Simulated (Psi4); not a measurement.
**BLYP/def2-SVP run of CBrF3 (bromofluoroform)**

Aim: the energy change on altering one bond length of CBrF3 (bromofluoroform) at BLYP/def2-SVP, from 2 runs. 

Program for the calculation: Psi4 1.11.

3 further runs of the same task are left out: 3 that didn't finish.

**Experimental background.**

NIST CCCBDB quotes, for the gas: dipole moment 0.64 D.

How close the calculation comes is told below.

**1. The system as given**

The species is CBrF3 (5 atoms), meant as a singlet with charge 0. SMILES: `FC(F)(F)Br`. The shape is that of a PBE0-D4/def2-TZVP optimisation.

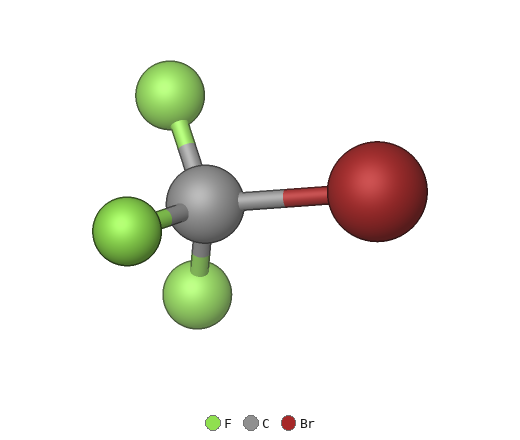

Viewed from a chosen angle; fluorine green, carbon grey, bromine red.

**2. A single-point energy at BLYP/def2-SVP**

Input file input.json:

```json
{
  "schema_name": "qcschema_input",
  "schema_version": 1,
  "molecule": {
    "schema_name": "qcschema_molecule",
    "schema_version": 2,
    "symbols": ["F", "C", "F", "F", "Br"],
    "geometry": [0.06991987, 0.10202631, 2.57469515, 0.07710083, -0.17650042, 0.09431623, -1.33002704, -2.15116973, -0.49775386, 2.41786678, -0.6009896, -0.66096951, -1.23486043, 2.82665234, -1.51025022],
    "molecular_charge": 0,
    "molecular_multiplicity": 1,
    "fix_symmetry": "c1",
    "fix_com": true,
    "fix_orientation": true
  },
  "driver": "energy",
  "model": {
    "method": "blyp",
    "basis": "def2-SVP"
  },
  "keywords": {
    "puream": true,
    "e_convergence": 1e-09,
    "d_convergence": 1e-08,
    "scf_type": "pk",
    "dft_radial_points": 99,
    "dft_spherical_points": 590,
    "scf_properties": ["QUADRUPOLE", "MULLIKEN_CHARGES", "LOWDIN_CHARGES"]
  }
}
```

Started as:

```sh
$ psi4 --qcschema input.json -n 1 --memory 2200MB
```

stdout:

```text
[...]
  Running in c1 symmetry.
[...]
  Nuclear repulsion =  368.321308414736336
[...]
  Multiplicity = 1
[...]
  Nalpha       = 34
  Nbeta        = 34
[...]
    Number of basis functions: 88
[...]
   @RKS iter   1: -2910.82255783917572   -1.00096e+00   1.70518e-02 ADIIS/DIIS
[...]
   @RKS iter  11: -2911.20493875755938   -1.36424e-12   2.95521e-09 DIIS
[...]
  @RKS Final Energy: -2911.20493875755938
   => Energetics <=
    Nuclear Repulsion Energy =            368.3213084147363361
    One-Electron Energy =               -4783.4202998144692174
    Two-Electron Energy =                1632.0219869581985677
    DFT Exchange-Correlation Energy =    -128.1279343160255166
    Empirical Dispersion Energy =           0.0000000000000000
    VV10 Nonlocal Energy =                  0.0000000000000000
    Total Energy =                      -2911.2049387575593755
[...]
 Multipole Moments:
 ------------------------------------------------------------------------------------
     Multipole            Electronic (a.u.)      Nuclear  (a.u.)        Total (a.u.)
 ------------------------------------------------------------------------------------
 L = 1.  Multiply by 2.5417464519 to convert [e a0] to [Debye]
 Dipole X            :         32.3078542          -32.3376736           -0.0298194
 Dipole Y            :        -73.9543727           74.0226322            0.0682595
 Dipole Z            :         39.5126403          -39.5491143           -0.0364740
 Magnitude           :                                                    0.0829392
 L = 2.  Multiply by 1.3450342976 to convert [e a0^2] to [Debye ang]
 Quadrupole XX       :       -150.4699159          121.9859414          -28.4839745
 Quadrupole XY       :        109.0168998         -109.5136762           -0.4967764
[...]
  Mulliken Charges: (a.u.)
   Center  Symbol    Alpha    Beta     Spin     Total
       1     F     4.54714  4.54714  0.00000 -0.09427
       2     C     2.82672  2.82672  0.00000  0.34656
       3     F     4.54714  4.54714  0.00000 -0.09427
       4     F     4.54713  4.54713  0.00000 -0.09427
       5    BR    17.53187 17.53187  0.00000 -0.06375
   Total alpha = 34.00000, Total beta = 34.00000, Total charge = -0.00000
  Lowdin Charges: (a.u.)
   Center  Symbol    Alpha    Beta     Spin     Total
       1     F     4.51009  4.51009  0.00000 -0.02018
[...]
```

The result, in JSON:

```text
{
 "driver": "energy",
 "model": {
  "method": "blyp",
  "basis": "def2-SVP"
 },
 "success": true,
 "return_result": -2911.2049387575594,
 "properties": {
  "calcinfo_nbasis": 88,
  "calcinfo_nmo": 88,
  "calcinfo_nalpha": 34,
  "calcinfo_nbeta": 34,
  "calcinfo_natom": 5,
  "nuclear_repulsion_energy": 368.32130841473634,
  "return_energy": -2911.2049387575594,
  "scf_one_electron_energy": -4783.420299814469,
  "scf_two_electron_energy": 1632.0219869581986,
  "scf_xc_energy": -128.12793431602552,
  "scf_dipole_moment": [-0.029819372862078808, 0.06825949511699037, -0.03647399861423395],
  "scf_total_energy": -2911.2049387575594,
  "scf_iterations": 11
 }
}
```

Wall time 6.6 s (1 thread of Intel Xeon 6975P-C (Granite Rapids), shared host); peak memory 0.87 GiB.

**3. The distorted shape: energy and gradient at BLYP/def2-SVP**

Input file job.py:

```python
import psi4

psi4.set_memory('2200 MB')
psi4.set_num_threads(1)
psi4.core.set_output_file('run.log', False)

m = psi4.geometry("""
F
C 1 1.320815
F 2 1.7171 1 108.8075
F 2 1.320807 1 108.8074 3 -118.40867
Br 2 1.930939 4 110.12658 1 120.79533
symmetry c1
no_reorient
no_com
""")

psi4.set_options({
    'puream': True,
    'e_convergence': 1e-09,
    'd_convergence': 1e-08,
    'scf_type': 'pk',
    'dft_radial_points': 99,
    'dft_spherical_points': 590,
})

E, wfn = psi4.gradient('blyp/def2-SVP', molecule=m, return_wfn=True)
print('gradient / Eh bohr^-1')
print(E.np.round(6))
print(f'energy = {wfn.energy():.10f} Eh')
for k, v in sorted(psi4.core.scalar_variables().items()):
    print(f'{k:45s} {v:18.10f}')
```

Started as:

```sh
$ python job.py
```

run.log:

```text
[...]
  Running in c1 symmetry.
[...]
  Nuclear repulsion =  351.662589825478051
[...]
  Multiplicity = 1
[...]
  Nalpha       = 34
  Nbeta        = 34
[...]
    Number of basis functions: 88
[...]
   @RKS iter   1: -2910.76923377995263   -1.27090e+00   1.71004e-02 ADIIS/DIIS
[...]
   @RKS iter  13: -2911.16232677006337   -2.27374e-12   2.34567e-09 DIIS
[...]
    Orbital Energies [Eh]
    ---------------------
    Doubly Occupied:
       1A   -481.110003     2A    -61.840364     3A    -55.782861
       4A    -55.778169     5A    -55.778027     6A    -24.375256
       7A    -24.375179     8A    -24.274262     9A    -10.215361
      10A     -8.434225    11A     -6.321780    12A     -6.305987
      13A     -6.305561    14A     -2.527355    15A     -2.523391
      16A     -2.523098    17A     -2.511377    18A     -2.511374
      19A     -1.212755    20A     -1.145688    21A     -0.991651
      22A     -0.767073    23A     -0.631559    24A     -0.556577
      25A     -0.514001    26A     -0.511155    27A     -0.421252
      28A     -0.404634    29A     -0.400069    30A     -0.351824
      31A     -0.311666    32A     -0.307052    33A     -0.282808
      34A     -0.280232
[...]
  @RKS Final Energy: -2911.16232677006337
   => Energetics <=
    Nuclear Repulsion Energy =            351.6625898254780509
    One-Electron Energy =               -4750.0470105003896606
    Two-Electron Energy =                1615.2059943129625026
    DFT Exchange-Correlation Energy =    -127.9839004081138683
    Empirical Dispersion Energy =           0.0000000000000000
    VV10 Nonlocal Energy =                  0.0000000000000000
    Total Energy =                      -2911.1623267700633733
[...]
 Multipole Moments:
 ------------------------------------------------------------------------------------
     Multipole            Electronic (a.u.)      Nuclear  (a.u.)        Total (a.u.)
 ------------------------------------------------------------------------------------
 L = 1.  Multiply by 2.5417464519 to convert [e a0] to [Debye]
 Dipole X            :          4.5078877           -4.3224704            0.1854172
 Dipole Y            :          3.4725437           -2.7648452            0.7076984
 Dipole Z            :          1.6557323           -1.7800000           -0.1242677
 Magnitude           :                                                    0.7420641
[...]
  -Total Gradient:
     Atom            X                  Y                   Z
    ------   -----------------  -----------------  -----------------
       1        0.000304669179     0.015238318251    -0.002284481015
       2       -0.000046685057     0.047574905832    -0.016230049151
       3        0.001950716506    -0.082808000082     0.029431600373
       4        0.002569869497     0.014013683394    -0.005872896974
       5       -0.004812529036     0.005966564511    -0.005060597030
[...]
```

The script printed:

```text
gradient / Eh bohr^-1
[[ 3.0500e-04  1.5238e-02 -2.2840e-03]
 [-4.7000e-05  4.7575e-02 -1.6230e-02]
 [ 1.9510e-03 -8.2808e-02  2.9432e-02]
 [ 2.5700e-03  1.4014e-02 -5.8730e-03]
 [-4.8130e-03  5.9670e-03 -5.0610e-03]]
energy = -2911.1623267701 Eh
CURRENT ENERGY                                  -2911.1623267701
CURRENT REFERENCE ENERGY                        -2911.1623267701
DD SOLVATION ENERGY                                 0.0000000000
DFT FUNCTIONAL TOTAL ENERGY                     -2911.1623267701
DFT TOTAL ENERGY                                -2911.1623267701
DFT VV10 ENERGY                                     0.0000000000
DFT XC ENERGY                                    -127.9839004081
GRID ELECTRONS ALPHA                               33.9999997134
GRID ELECTRONS BETA                                33.9999997134
GRID ELECTRONS TOTAL                               67.9999994268
NUCLEAR REPULSION ENERGY                          351.6625898255
ONE-ELECTRON ENERGY                             -4750.0470105004
PCM POLARIZATION ENERGY                             0.0000000000
PE ENERGY                                           0.0000000000
SCF ITERATION ENERGY                            -2911.1623267701
SCF ITERATIONS                                     13.0000000000
SCF TOTAL ENERGY                                -2911.1623267701
TWO-ELECTRON ENERGY                              1615.2059943130
XC GRID RADIAL POINTS                              99.0000000000
XC GRID SPHERICAL POINTS                          590.0000000000
XC GRID TOTAL POINTS                           274381.0000000000
```

Run time: 9.6 s. Hardware: 1 thread of Intel Xeon 6975P-C (Granite Rapids), shared host; peak memory 0.85 GiB.

**4. Summary of results**

Level: BLYP/def2-SVP.

```
                                                         quantity           value
                                        first shape: total energy  -2911.20494 Eh
                                       first shape: dipole moment          0.21 D
                                         first shape: HOMO energy        -7.29 eV
                                         first shape: LUMO energy        -1.36 eV
                                       first shape: HOMO–LUMO gap         5.93 eV
                                    distorted shape: total energy  -2911.16233 Eh
                                   distorted shape: dipole moment          1.89 D
                                     distorted shape: HOMO energy        -7.63 eV
                                     distorted shape: LUMO energy        -2.80 eV
                                   distorted shape: HOMO–LUMO gap         4.83 eV
                        distorted shape: largest force on an atom      4.520 eV/Å
energy change with the C2–F3 bond stretched from 1.321 to 1.717 Å        1.160 eV
```

**Reading.** With the C2–F3 bond stretched from 1.321 to 1.717 Å the energy rises by 1.16 eV (112 kJ/mol). The first shape isn't relaxed at this level, so the change isn't measured from a minimum. Mulliken charges (first shape) run from -0.09 on F1 to +0.35 on C2. Experiment gives 0.64 D for the dipole moment (NIST CCCBDB), so the computed value is 0.43 D (67 %) too low.
